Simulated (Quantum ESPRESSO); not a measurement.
# NiI2: orders under volume, part 2 of 2

How does volume change the magnetic state of NiI2?

Quantum ESPRESSO 7.5; PBE with U = 6 eV on Ni d (ortho-atomic projectors); plane waves with GBRV 1.5 PBE potentials, no spin-orbit coupling.

So far, absolute magnetization (μB): step 2 (volume 0.92, ferro +) 2.07; step 5 (cell volume +17.4 %, value 1.08 factor) 2.06.

## Step 6: A faulty input

As a test, an input with a fault in it is run.

pw.in reads:

```
&CONTROL
  calculation = 'scf'
  prefix = 'pwscf'
  outdir = './tmp'
  pseudo_dir = './pseudo'
  disk_io = 'nowf'
  tprnfor = .true.
  tstress = .true.
/
&SYSTEM
  ibrav = 0
  nat = 3
  ntyp = 2
  ecutwfc = 40
  ecutrho = 280
  nbnd = 25
  occupations = 'smearing'
  smearing = 'fd'
  degauss = 0.00367493
  nspin = 2
  starting_magnetization(1) = 0.1111
  starting_magnetization(2) = 0
/
&ELECTRONS
  conv_thr = 6d-09
  electron_maxstep = 100
  mixing_beta = 0.3
/
ATOMIC_SPECIES
Ni     58.6934 ni_pbe_v1.4.uspp.F.UPF
I     126.9045 i_pbe_v1.uspp.F.UPF
CELL_PARAMETERS angstrom
   1.9640000000    1.1339160000    6.6028330000
  -1.9640000000    1.1339160000    6.6028330000
   0.0000000000   -2.2678320000    6.6028330000
ATOMIC_POSITIONS crystal
Ni      0.0000000000    0.0000000000    0.0000000000
I       0.2604615500    0.2604615500    0.2604615500
I       0.7395384500    0.7395384500    0.7395384500
K_POINTS automatic
1 1 1 0 0 0
HUBBARD {ortho-atomic}
U Ni-3d 6.0000
```

On the command line:

```sh
$ OMP_NUM_THREADS=1 mpirun -n 4 pw.x -in pw.in > pw.out
```

Output:

```text
[banner, memory and clock lines left out]
Program PWSCF v.7.5 starts

     Message from routine setup:
     using ibrav=0 with symmetry is DISCOURAGED, use correct ibrav instead

     bravais-lattice index     =            0
     lattice parameter (alat)  =      13.1930  a.u.
     unit-cell volume          =     595.3886 (a.u.)^3
     number of atoms/cell      =            3
     number of atomic types    =            2
     number of electrons       =        32.00
     number of Kohn-Sham states=           25
     kinetic-energy cutoff     =      40.0000  Ry
     charge density cutoff     =     280.0000  Ry
     scf convergence threshold =      6.0E-09
     mixing beta               =       0.3000
     number of iterations used =            8  plain     mixing
     Exchange-correlation= SLA  PW   PBE  PBE
                           (   1   4   3   4   0   0   0)
     Hubbard projectors: ortho-atomic
     Hubbard parameters of DFT+U (Dudarev formulation) in eV:
     U(Ni-3d) =  6.0000

     Internal variables: lda_plus_u =T, lda_plus_u_kind = 0

     Internal variables: orbital_resolved =F, hub_pot_fix =F, apply_U = F

     [... lines left out ...]
     PseudoPot. # 1 for Ni read from file:
     ni_pbe_v1.4.uspp.F.UPF
     Pseudo is Ultrasoft + core correction, Zval = 18.0

     PseudoPot. # 2 for I  read from file:
     i_pbe_v1.uspp.F.UPF
     Pseudo is Ultrasoft + core correction, Zval =  7.0

     atomic species   valence    mass     pseudopotential
     Ni               18.00    58.69340     Ni( 1.00)
     I                 7.00   126.90450     I ( 1.00)

     Starting magnetic structure
     atomic species   magnetization
     Ni              0.111
     I               0.000

     12 Sym. Ops., with inversion, found

   Cartesian axes

     site n.     atom                  positions (alat units)
         1        Ni     tau(   1) = (   0.0000000   0.0000000   0.0000000  )
         2        I      tau(   2) = (  -0.0000000   0.0000000   0.7390101  )
         3        I      tau(   3) = (   0.0000000  -0.0000000   2.0982996  )

     number of k points=     1  Fermi-Dirac smearing, width (Ry)=  0.0037

     Dense  grid:    47053 G-vectors     FFT dimensions: (  72,  72,  72)

     Smooth grid:    20289 G-vectors     FFT dimensions: (  54,  54,  54)

     Check: negative core charge=   -0.000003
     Generating pointlists ...
     new r_m :   0.1588 (alat units)  2.0955 (a.u.) for type    1
     new r_m :   0.1588 (alat units)  2.0955 (a.u.) for type    2

     Initial potential from superposition of free atoms

     starting charge      29.9998, renormalised to      32.0000

     STARTING HUBBARD OCCUPATIONS:

     =================== HUBBARD OCCUPATIONS ===================
     ------------------------ ATOM    1 ------------------------
     Tr[ns(  1)] (up, down, total) =   5.00000  3.00000  8.00000
     Atomic magnetic moment for atom   1 =   2.00000
     [... lines left out ...]
     Number of occupied Hubbard levels =    8.0000

     Atomic wfc used for Hubbard projectors are orthogonalized

     Starting wfcs are   21 randomized atomic wfcs +    4 random wfcs

     Self-consistent Calculation

     iteration #  1     ecut=    40.00 Ry     beta= 0.30
     Davidson diagonalization with overlap
     ethr =  1.00E-02,  avg # of iterations =  6.0

     =================== HUBBARD OCCUPATIONS ===================
     ------------------------ ATOM    1 ------------------------
     Tr[ns(  1)] (up, down, total) =   2.24895  0.60521  2.85416
     Atomic magnetic moment for atom   1 =   1.64374
     [... lines left out ...]
     Number of occupied Hubbard levels =    2.8542

     total energy              =    -461.13220232 Ry
     estimated scf accuracy    <      34.01756781 Ry

     total magnetization       =     2.03 Bohr mag/cell
     absolute magnetization    =     2.18 Bohr mag/cell

     [... further iterations left out ...]

     iteration # 17     ecut=    40.00 Ry     beta= 0.30
     Davidson diagonalization with overlap
     ethr =  1.70E-10,  avg # of iterations =  1.0

     Magnetic moment per site  (integrated on atomic sphere of radius R)
     atom   1 (R=0.159)  charge= 16.9057  magn=  1.0819
     atom   2 (R=0.159)  charge=  4.2167  magn=  0.3048
     atom   3 (R=0.159)  charge=  4.2167  magn=  0.3048

     End of self-consistent calculation

     =================== HUBBARD OCCUPATIONS ===================
     ------------------------ ATOM    1 ------------------------
     Tr[ns(  1)] (up, down, total) =   4.93845  3.88044  8.81889
     Atomic magnetic moment for atom   1 =   1.05801
     [... lines left out ...]
     Number of occupied Hubbard levels =    8.8189

     [... lines left out ...]
     the Fermi energy is     7.0497 ev

!    total energy              =    -473.70676270 Ry
     estimated scf accuracy    <          1.7E-09 Ry
     smearing contrib. (-TS)   =      -0.00000001 Ry
     internal energy E=F+TS    =    -473.70676269 Ry

     The total energy is F=E-TS. E is the sum of the following terms:
     one-electron contribution =    -401.62749650 Ry
     hartree contribution      =     213.58013957 Ry
     xc contribution           =    -132.97452770 Ry
     ewald contribution        =    -152.82255112 Ry
     Hubbard energy            =       0.13767306 Ry

     total magnetization       =     2.00 Bohr mag/cell
     absolute magnetization    =     2.15 Bohr mag/cell

     convergence has been achieved in  17 iterations

     Forces acting on atoms (cartesian axes, Ry/au):

     atom    1 type  1   force =     0.00000000    0.00000000   -0.00000000
     atom    2 type  2   force =    -0.00000000    0.00000000   -0.04127659
     atom    3 type  2   force =     0.00000000    0.00000000    0.04127659

     Total force =     0.058374     Total SCF correction =     0.000018

     Computing stress (Cartesian axis) and pressure

          total   stress  (Ry/bohr**3)                   (kbar)     P=      290.99
   0.00233963  -0.00000000   0.00000000          344.17       -0.00        0.00
   0.00000000   0.00233963  -0.00000000            0.00      344.17       -0.00
   0.00000000   0.00000000   0.00125509            0.00        0.00      184.63
```

Run time: 9.4 s. Hardware: 4 MPI ranks of Arm Neoverse V1, shared host; peak memory 0.38 GiB.

The run converged, but its input is faulty, so its numbers are not to be trusted.

The fault in the input: one k-point for a small cell.

The two runs compared:

| quantity | this run | same start on sound input | difference |
| --- | --- | --- | --- |
| largest moment (μB) | 1.0819 | 1.4804 | -0.398 |
| absolute magnetization (μB) | 2.152 | 2.068 | 0.0840 |

The two runs differ clearly in the largest moment: 1.08 μB against 1.48 μB.

## Step 7: Trends

The runs not shown differ from these in the moved quantity alone.

States, by row:

| volume | ferro + | antiferro q=(0,0,1/2) +- | no spin polarisation |
| --- | --- | --- | --- |
| 0.92 | ferromagnetic | antiferromagnetic | non-magnetic |
| 0.96 | ferromagnetic | antiferromagnetic | non-magnetic |
| 1 | ferromagnetic | antiferromagnetic | non-magnetic |
| 1.04 | ferromagnetic | antiferromagnetic | non-magnetic |
| 1.08 | ferromagnetic | antiferromagnetic | non-magnetic |

The largest site moment by volume:

| volume (factor) | ferro + (μB) | antiferro q=(0,0,1/2) +- (μB) |
| --- | --- | --- |
| 0.9200 | 1.41 | 1.41 |
| 0.9600 | 1.45 | 1.45 |
| 1.0000 | 1.48 | 1.49 |
| 1.0400 | 1.51 | 1.52 |
| 1.0800 | 1.54 | 1.54 |

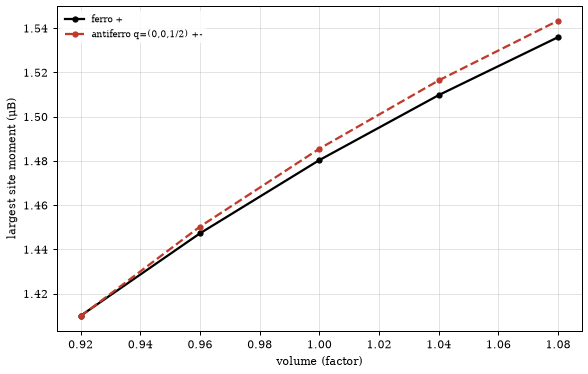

Largest site moment, plotted against volume.

Table of energy less that of the parallel start by volume; values in meV a seeded atom:

| volume (factor) | antiferro q=(0,0,1/2) +- | no spin polarisation |
| --- | --- | --- |
| 0.9200 | 8.72 | 1012 |
| 0.9600 | 9.43 | 1145 |
| 1.0000 | 9.43 | 1265 |
| 1.0400 | 9.12 | 1373 |
| 1.0800 | 8.56 | 1469 |

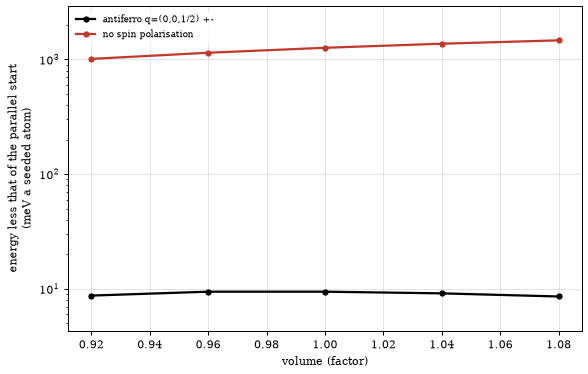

Energy less that of the parallel start, plotted against volume.

Energy over the lowest against volume; values in meV an atom:

| volume (factor) | ferro + | antiferro q=(0,0,1/2) +- | no spin polarisation |
| --- | --- | --- | --- |
| 0.9200 | 162 | 165 | 500 |
| 0.9600 | 96.1 | 99.2 | 478 |
| 1.0000 | 49.3 | 52.4 | 471 |
| 1.0400 | 18.1 | 21.1 | 476 |
| 1.0800 | 0 | 2.85 | 490 |

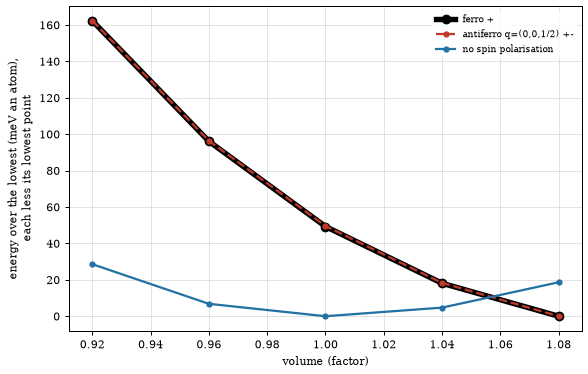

Energy over the lowest, plotted against volume. Each curve is drawn from its own lowest point.

## Step 8: Outcome

```json
{
  "moment, parallel start": "1.41 to 1.54 μB",
  "states met from these starts": "antiferromagnetic and ferromagnetic"
}
```

**Reading.** The moment of the parallel start goes from 1.41 μB at 0.92 to 1.54 μB at 1.08. The net moment of the cell goes from 2 to 2 μB. The radius of the spheres follows the nearest distance, so part of the change of the site moments is the spheres'. The largest moment of the start antiferro q=(0,0,1/2) +- lies between 1.41 and 1.54 μB. The start antiferro q=(0,0,1/2) +- lies over the parallel one at every finished point, by 8.56 to 9.43 meV a seeded atom.

[Logs and program files are shortened in this print: banners, set-up blocks, solver, clock and traceback lines can be left out without a mark of their own.]

[Logs are printed without paths, hosts, clocks, repeated set-up lines and the standing remarks that a program may print on its own settings, such as how far it seeks lower states.]

[Hosts, paths, dates, database ids (printed as entryN), source tags and the programs' standing remarks are cut or masked in the printed files.]

[Where a cell is said to come from a database of computed structures, the database is the Materials Project.]
